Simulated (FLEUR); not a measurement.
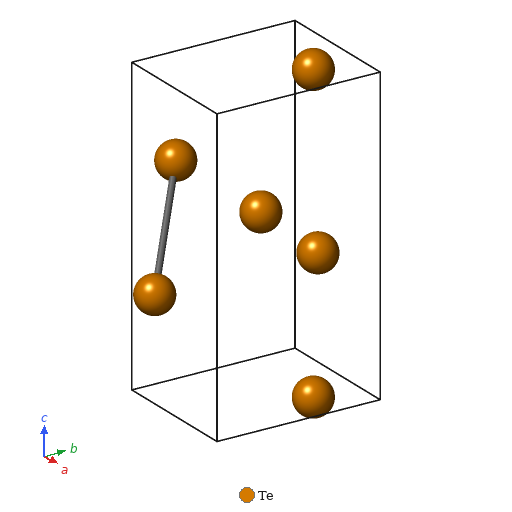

System: Te, space group P3_121 (No. 152). The picture shows the conventional cell.

Structure:
```xyz
3
Lattice="4.4540 0.0000 0.0000 -2.2270 3.8573 0.0000 0.0000 0.0000 5.9240" Properties=species:S:1:pos:R:3 pbc="T T T"
Te    1.6279    2.8197    0.0000
Te   -0.5991    1.0376    3.9493
Te    1.1981    0.0000    1.9747
```

Method: all-electron LAPW DFT, no spin polarisation; energies at scaled volumes of the given cell, shape and fractions fixed, counted from the fit's minimum, third-order Birch-Murnaghan fit (FLEUR MaX-R8.1 (patched build s14)). Level: revPBE.

```json
{"setting": "k mesh", "value": "7×7×5"}
{"setting": "occupations", "value": "Fermi–Dirac"}
{"setting": "smearing width", "value": "0.05 eV"}
{"setting": "potentials", "value": "all electron"}
{"setting": "program settings", "value": "basis FLAPW, kmax 3.8 1/bohr"}
```

What does the calculation give for the energy against volume? The volume takes the values 31.89, 32.57, 33.93, 35.28, 35.96 Å³/atom.

A third-order Birch–Murnaghan fit gives V0 = 35.72 Å³/atom, B0 = 40.7 GPa and B′ = 5.0. The energy falls from 65.38 meV/atom at volume 31.89 Å³/atom to 0.21 meV/atom at 35.96 Å³/atom.

```tsv
volume (Å³/atom)	energy (meV/atom)
31.89	65.38
32.57	42.43
33.93	12.68
35.28	0.68
35.96	0.21
```

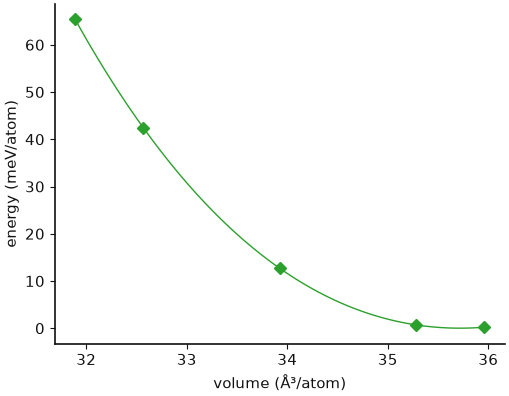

Limits of the calculation: shape and atomic fractions are frozen while scaling, which makes layered, chain and framework solids too stiff.
